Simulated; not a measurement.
# Na_i (void) in BP (F-43m), charge +1, part 2 of 2

Wanted: the geometry of Na_i (void) at charge +1 in BP (F-43m), and the states that it brings. We take a cell of 54 host atoms with 1 Na put in.

Plane-wave PAW DFT, r2SCAN; relaxation and single points of a defect supercell at fixed charge in a uniform background.

So far: Set-up; Relaxation, r2SCAN.

## (3) Single point

Level of this step: plane-wave PAW DFT, r2SCAN; single point of a charged defect supercell on the structure relaxed with r2SCAN; PAW set soft_1.

This run also reports how far each state near the gap is spread.

The input, qp1.point/input.yaml:

```yaml
crystal:
  checkpoint: "../qp1.relax.run"
  host: checkpoint
total_charge: 1
basis:
  ecutwfc: 500
  xc_grid: 2
hamiltonian:
  xc: r2scan
  pseudopotentials: { kind: paw, paw: { folder: soft_1 } }
kpoints:
  mp_grid: { grid: [2, 2, 2], shift: [0.5, 0.5, 0.5] }
scf:
  occupations: { method: fixed }
  max_iter: 60
output:
  forces: true
  eigenvalues: true
  charged_corrections:
    epsilon: 9.31
    static_epsilon: 9.42
    defect_position: [0.75, 0.083333, 0.75]
  eigenstates: { localisation: true }
  populations: true
  band_densities: [{ bands: [v1, v1] }, { bands: [c1, c1] }]
  write_density: true
  write_potential: true
  volumetric_format: npy
checkpoint:
  read: "../qp1.relax.run"
  write: "../qp1.point.run"
  compress: false
  write_wavefunctions: false
  write_every: 100000
```

The run is started by

```console
dft run input.yaml --threads 4 --pin off --max-ram 7536MiB --backend cpu --events-out ev --progress --plain --runs-dir out
```

Numbers of over 12 decimals in the logs are rounded to 6 here.

The program printed:

```text
[...]
Warning: the atoms were moved onto the symmetric positions of the space group found under crystal.symmetry.tolerance 1.0e-5 (fractional; [...]
Warning: checkpoint.read: the run can stay near the saved state's solution: 46 site(s) moved relative to the saved geometry (max |Δs| = 8.023e-6 fractional); [...]
crystal.checkpoint: the structure is that of <dir>, a `relax` run, at its step 6: its result, under r2scan at a charge of 1 e; 55 atoms read, 0 with a starting moment; crystal.structure_sha256 for this input is
[...]
Crystal: 55 atoms, lattice volume = 630.129 Å³
Basis set: ecut = 500 eV, 16049 PW (Γ), exchange–correlation on 144×144×144 points (8 copies of the dense FFT grid, shifted against one another)
Bands: 167, of which v1, the nominal top of the filled ones, is band 112 counted from 1 (111 counted from 0)
Symmetry: 2 space group operations
[...]
k-points: 3 of 8 (time reversal used)
[...]
SCF iter   1: F=—  HF=-26244.171647 eV  |F-HF|=—  |Δ(HF+E_count)|=         —  Δρ=1.43e-6  dr2=1.44e-8  dr2_τ=5.58e-8  ethr=1.15e-7  ⟨swp⟩=4.0  Hψ=3303  notcnv=0  defer=159
eigensolver tolerance schedule: the retry pair's looser diagonalisation over-reported the residual by 17866.70 of it (diagonalisation noise at 1.96 of the residual, at the tolerance the schedule requests for it); [...]
[...]
SCF iter   2: F=—  HF=-26244.171447 eV  |F-HF|=—  |Δ(HF+E_count)|=   1.99e-4  Δρ=9.30e-7  dr2=5.65e-9  dr2_τ=2.06e-10  ethr=6.43e-12  ⟨swp⟩=25.3  Hψ=5749  notcnv=0
SCF iter   3: F=-26244.171447 eV  HF=-26244.171447 eV  |F-HF|=2.26e-10  |Δ(HF+E_count)|=   1.80e-9  Δρ=3.13e-7  dr2=1.00e-9  dr2_τ=9.78e-11  ethr=2.52e-12  ⟨swp⟩=6.0  Hψ=2569  notcnv=0
SCF 1 converged in 3 iterations: F = -26244.171447 eV  dr2 = 1.00e-9
[...]
SCF converged after 3 iterations
Free energy (F): -26244.171447 eV
[...]
Internal energy: -26244.171447 eV  (E = F + TS)
E sigma→0 (E₀):  -26244.171447 eV
Fermi energy:    9.180880 eV
[...]
--- Forces (eV/Å), atoms counted from 1 ---
  atom   1  B      0.00095267     0.00017144     0.00081227
  atom   2  P      0.00062833     0.00144420     0.00038763
  [... 2 atoms left out ...]
  atom   5  B      0.00087103     0.00032403    -0.00148473
  [... 16 atoms left out ...]
  atom  22  P      0.00016231    -0.00207457    -0.00006402
  [... 1 atom left out ...]
  atom  24  P      0.00025624    -0.00070383    -0.00029480
  [... 12 atoms left out ...]
  atom  37  B      0.00040011     0.00040011     0.00266187
  [... 2 atoms left out ...]
  atom  40  P     -0.00037910    -0.00037910     0.00065810
  atom  41  B     -0.00027730    -0.00027730     0.00038670
  [... 5 atoms left out ...]
  atom  47  B      0.00032403     0.00087103    -0.00148473
  [... 4 atoms left out ...]
  atom  52  P     -0.00207457     0.00016231    -0.00006402
  [... 1 atom left out ...]
  atom  54  P     -0.00070383     0.00025624    -0.00029480
  atom  55  Na     0.00194098     0.00194098     0.00208780
  max |Σ_I F_I| component: 7.80e-4 eV/Å
--- Charged-cell corrections in eV (Makov–Payne, q = +1.000 e, ε = 9.310 of the electrons, 9.420 with the ions) ---
[...]
E_corr1          = +0.260537  (monopole, q²α_M/2εL)
  F Makov-Payne    = n/a  (the rows are of the electrons' constant alone; dft place-levels tells what screens the charge)
[...]
--- Band table (eV) ---
[...]
[... further k-points left out ...]
--- Löwdin populations: 55 sites ---
  site symbol       q [e]
     0      B      3.6331
     1      P      4.2770
  [... 2 atoms left out ...]
     4      B      3.6322
  [... 16 atoms left out ...]
    21      P      4.3644
  [... 1 atom left out ...]
    23      P      4.3640
  [... 12 atoms left out ...]
    36      B      3.6322
  [... 2 atoms left out ...]
    39      P      4.3639
    40      B      3.6320
  [... 5 atoms left out ...]
    46      B      3.6322
  [... 4 atoms left out ...]
    51      P      4.3644
  [... 1 atom left out ...]
    53      P      4.3640
    54     Na      8.2135
  spilling = 0.007898 (of n_electrons = 224.000000)
--- Band densities, each state counted as filled ---
  window                                       electrons  max residual (eV)  cut levels
  bands: [v1, v1]                               2.000000             2.3e-9           1
  bands: [c1, c1]                               2.000000             1.6e-4           1
```

The job ended after 30 s (4 threads of Arm Neoverse V2, shared host; peak memory 2.2 GiB; 2 min of CPU time).

From eigenstates.tsv, first k-point; energies on the run's zero. The participation number counts the atoms that a state is spread over, of 55; bands count from 0.

```csv
spin,band,energy (eV),occupation,participation,largest share on,share
both,106,7.896,2.00,46.6,P4,0.03
both,107,8.227,2.00,53.6,B33,0.02
both,108,8.227,2.00,53.6,B19,0.02
both,109,8.410,2.00,53.8,B33,0.02
both,110,9.181,2.00,53.8,B15,0.02
both,111,9.181,2.00,53.8,B31,0.02
both,112,11.151,0.00,52.7,P24,0.03
both,113,11.151,0.00,52.7,P40,0.03
both,114,11.230,0.00,52.7,B41,0.03
both,115,11.486,0.00,48.5,B5,0.04
both,116,11.486,0.00,48.5,B37,0.04
```

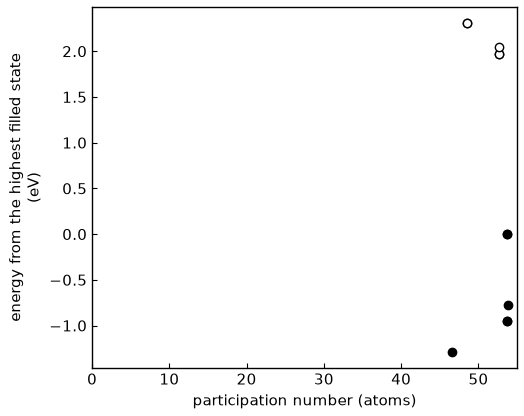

States next to the filling edge at the first k-point: energy against spread. Filled marks are occupied, open marks empty.

Under r2SCAN at the first k-point of a 2×2×2 shifted mesh, the highest filled state is spread over 54 of 55 atoms, and the lowest empty one, 1.97 eV above it, is spread over 53 of 55 atoms.

Löwdin populations of the atoms near the centre, and their excess over far atoms of the same element, which can also hold differences between inequivalent host sites (the log counts sites from 0):

```csv
atom,distance from the centre (Å),electrons,excess
Na55,0.01,8.213,-
B47,2.08,3.632,0.003
B5,2.08,3.632,0.003
B41,2.08,3.632,0.003
B37,2.09,3.632,0.003
P40,2.36,4.364,0.090
P22,2.37,4.364,0.090
P52,2.37,4.364,0.090
```

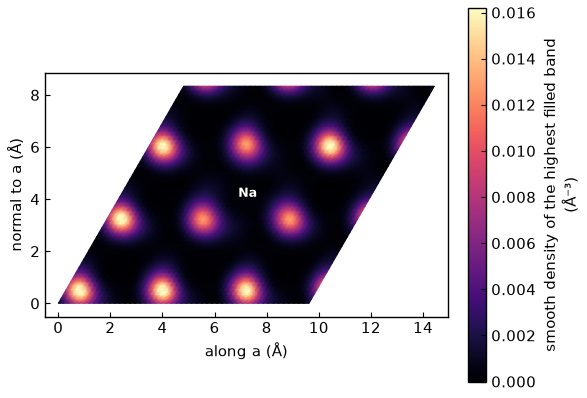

Smooth density of the highest filled band in the ac plane at fractional y = 0.083, through the centre, with atoms of Na within 0.45 Å of it.

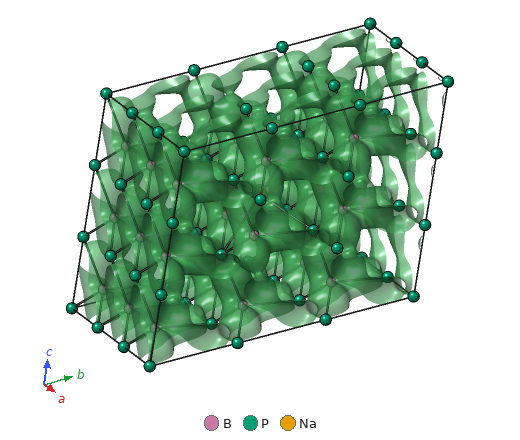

Surface of smooth density of the highest filled band = 0.0047 Å⁻³, which holds about 70 % of the integral of its size. Bonds to atoms that aren't drawn are left out.

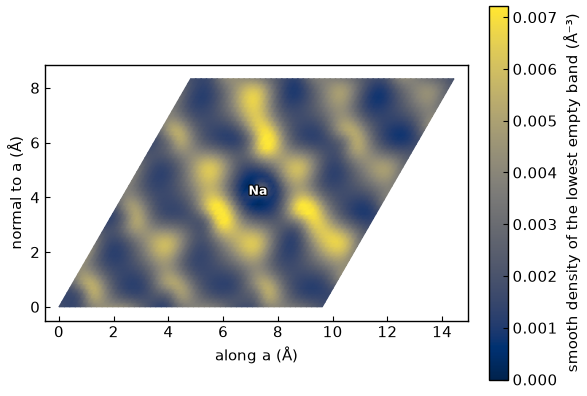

Smooth density of the lowest empty band in the ac plane at fractional y = 0.083, through the centre, with atoms of Na within 0.45 Å of it.

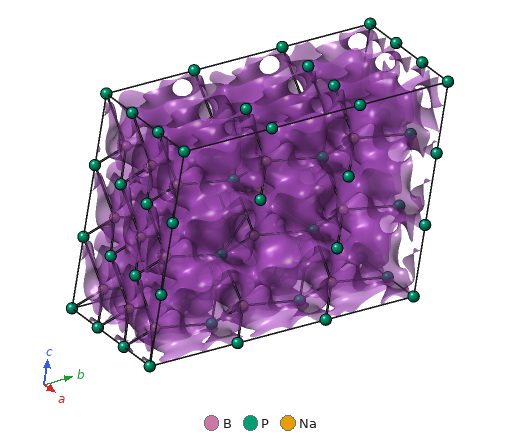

Surface of smooth density of the lowest empty band = 0.0029 Å⁻³, which holds about 70 % of the integral of its size. Bonds to atoms that aren't drawn are left out.

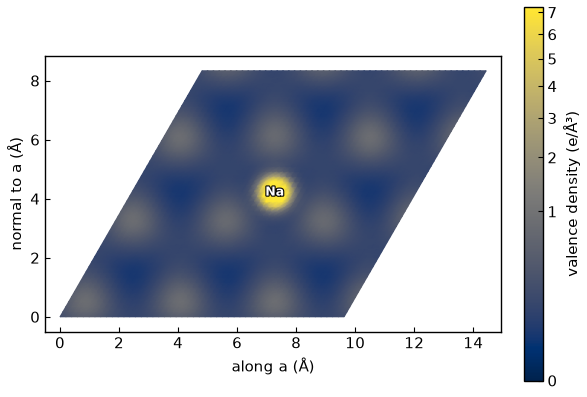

Valence density in the ac plane at fractional y = 0.083, through the centre, with atoms of Na within 0.45 Å of it. It is the smooth field of the valence electrons, not physical close to the nuclei. The colour scale is stretched toward low values.

From the caveats of place-levels on the r2SCAN run of this state at a 2×2×2 shifted mesh, each cut to its opening words:

- charge +1: it parts from the run at its places by a charge that spreads by about 3.1 Å along one vector (1.4 Å or more is wide), by its potential at epsilon 9.31, taken [...]

## (4) Outcome

```
charge                                                                 : +1
total moment                                                           : none, the run has no spin polarisation
energy gained in the first finished relaxation of this state as set up : 3.36 eV, from the start as set up
largest displacement from the places given at the start                : 0.12 Å
neighbours of Na55                                                     : B 2.08, B 2.08, B 2.08, B 2.08, P 2.37, P 2.37, P 2.37, P 2.37, P 2.37, P 2.37 Å
highest filled state at the first k-point                              : spread over 54 of 55 atoms
lowest empty state at the first k-point                                : 1.97 eV above it, spread over 53 of 55 atoms
```

What this shows: At charge +1 the cell relaxes by 3.36 eV from its start (a figure that depends in part on that start) in its first finished relaxation; after the last one (r2SCAN) atoms stand up to 0.12 Å from the places given at the start; at the first k-point the highest filled state is spread over 54 of 55 atoms and the lowest empty one lies 1.97 eV above it. place-levels (r2SCAN) holds charge +1 at 0 μB, and puts (+1/0) at 1.39 eV above the valence top, with a gap of 1.41 eV. The energy fell by 3.355 eV from the randomly displaced start; against the sites as typed, B41 ends farthest off, by 0.12 Å, once the mean shift is taken out. Against a neutral run at the same places, place-levels reads the difference in charge as wide (3.08 Å where it is widest against the cell, wide from 1.36 Å); the carrier so read can be that of either run. What this leaves open: r2SCAN makes the gap too small and tends to spread out bound carriers.

[Logs are printed without paths, hosts, clocks, repeated set-up lines and the standing remarks that a program may print on its own settings, such as how far it seeks lower states.]

[Hosts, paths, dates, database ids (printed as entryN), source tags and the programs' standing remarks are cut or masked in the printed files.]

[A defect's name tells the site on which it was built; relaxed atoms can leave that site.]

[For some hosts the program warned that the k-mesh of the response run may be too coarse for force constants and the static dielectric constant; such warnings are not shown here.]
